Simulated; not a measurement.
Consider LaVO3, space group Pnma.

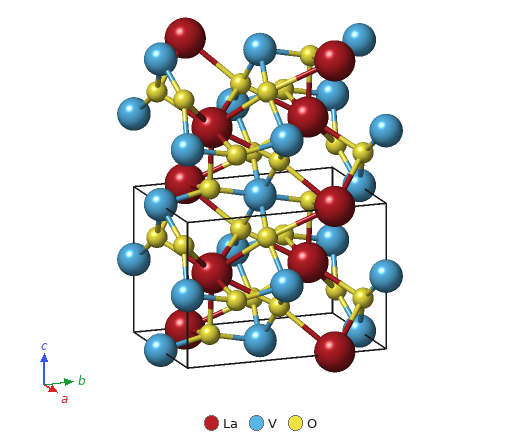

The structure (lanthanum red, vanadium blue, oxygen yellow). 1×1×2 cells are drawn. Some periodic images of atoms are drawn too.

The structure is orthorhombic, space group Pnma (No. 62). The conventional cell has a = 5.558 Å, b = 7.834 Å, c = 5.549 Å, α = 90.00°, β = 90.00°, γ = 90.00°. Nearest to La lie 9 O at 2.41 to 3.05 Å. V has 6 O at 2.00 to 2.01 Å nearest. Nearest to O lie 2 V at 2.00 Å and 3 La at 2.41 to 3.05 Å. Nearest to O lie 2 V at 2.00 to 2.01 Å and 3 La at 2.45 to 2.77 Å. Farther neighbours and most contacts between anions are not listed.

```yaml
crystal:
  lattice:
    - [5.55810, 0.00000, 0.00000]
    - [0.00000, 7.83421, 0.00000]
    - [0.00000, 0.00000, 5.54862]
  atoms:
    - { symbol: La, position: [0.03180, 0.25000, 0.99540] }
    - { symbol: La, position: [0.46820, 0.75000, 0.49540] }
    - { symbol: La, position: [0.53180, 0.25000, 0.50460] }
    - { symbol: La, position: [0.96820, 0.75000, 0.00460] }
    - { symbol: V, position: [0.50000, 0.00000, 0.00000] }
    - { symbol: V, position: [0.00000, 0.00000, 0.50000] }
    - { symbol: V, position: [0.00000, 0.50000, 0.50000] }
    - { symbol: V, position: [0.50000, 0.50000, 0.00000] }
    - { symbol: O, position: [0.48760, 0.25000, 0.07240] }
    - { symbol: O, position: [0.01240, 0.75000, 0.57240] }
    - { symbol: O, position: [0.98760, 0.25000, 0.42760] }
    - { symbol: O, position: [0.51240, 0.75000, 0.92760] }
    - { symbol: O, position: [0.28480, 0.03920, 0.71680] }
    - { symbol: O, position: [0.21520, 0.96080, 0.21680] }
    - { symbol: O, position: [0.78480, 0.46080, 0.78320] }
    - { symbol: O, position: [0.71520, 0.53920, 0.28320] }
    - { symbol: O, position: [0.71520, 0.96080, 0.28320] }
    - { symbol: O, position: [0.78480, 0.03920, 0.78320] }
    - { symbol: O, position: [0.21520, 0.53920, 0.21680] }
    - { symbol: O, position: [0.28480, 0.46080, 0.71680] }
```

Level of theory: PBEsol with U = 3.2 eV on V d; plane-wave spin-polarised DFT, collinear, default PAW files, self-consistent single point. Settings: cutoff 420 eV, 6×4×6 k-mesh, Fermi-Dirac occupations, smearing width 0.02 eV, search for lower states off, initial order antiferro +--+, supercell matrix ([1, 0, 0], [0, 1, 0], [0, 0, 1]), start orbitals matrices of the lowest run so far, starting moments on V, summing to 0 μB. Functional: PBEsol with U = 3.2 eV on V d. The cell is a database entry; whether it is the phase that this substance takes at low temperature was not checked, so the results belong to this structure alone. The program's own search for lower states was off in the run that this rests on.

Give the site moment at this level of theory.

Opposed moments of equal size cancel, so the cell has no net moment. Symmetry leaves 4 kinds of site among the 20 atoms, and equivalent atoms carry values of equal size. Of the site moment by atom, the largest in size is 1.47 μB, on V5.

Site moment by atom:

```
atom  site moment (μB)
 La1              0.00
 La2              0.00
 La3              0.00
 La4              0.00
  V5              1.47
  V6             -1.47
  V7             -1.47
  V8              1.47
  O9              0.00
 O10              0.00
 O11              0.00
 O12              0.00
 O13              0.00
 O14              0.00
 O15              0.00
 O16              0.00
 O17              0.00
 O18              0.00
 O19              0.00
 O20              0.00
```

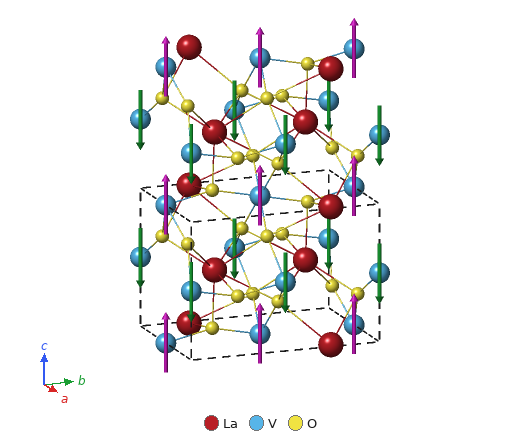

Site moment as arrows, the longest 1.47 μB. Up and down stand for the sign. Arrows give size and sign along the axis of quantisation, drawn up and down the page. The two directions have two colours. 1×1×2 cells are drawn.

Measured cost of this study's runs, whether or not they are used above (LaVO3, cutoff 420 eV), all on 1 × NVIDIA GB200 (shared by up to 2 runs) with 32 threads of Arm Neoverse V2, shared host:

| run | level | atoms | k-mesh | runs | wall time |
| --- | --- | --- | --- | --- | --- |
| SCF | PBEsol+U, spin-polarised | 20 | 6×4×6 | 7 | 8.6 to 100 s each |
| SCF | PBEsol+U, spin-polarised | 40 | 6×2×6 | 1 | 7.4 s |
| SCF, exchange couplings and bands, from a saved state | PBEsol+U, spin-polarised | 20 | 6×4×6 | 6 | 14 s to 4.6 min each |
| SCF, exchange couplings and bands, from a saved state | PBEsol, spin-polarised | 20 | 6×4×6 | 1 | 3.8 min |
| SCF, exchange couplings and bands, from a saved state (altered settings) | PBEsol+U, spin-polarised | 20 | 6×4×6 | 2 | 10 to 31 s each |
| SCF (altered settings) | PBEsol, spin-polarised | 20 | 6×4×6 | 1 | 3.1 s |
| SCF, exchange couplings and bands, from a saved state | LDA+U, spin-polarised | 20 | 6×4×6 | 1 | 3.9 min |

Each time is that of one step. Some steps read the files of earlier runs, which need not all be listed here.

[Logs and program files are shortened in this print: banners, set-up blocks, solver, clock and traceback lines can be left out without a mark of their own.]

[Logs are printed without paths, hosts, clocks, repeated set-up lines and the standing remarks that a program may print on its own settings, such as how far it seeks lower states.]

[Hosts, paths, dates, database ids (printed as entryN), source tags and the programs' standing remarks are cut or masked in the printed files.]

[Where a cell is said to come from a database of computed structures, the database is the Materials Project.]
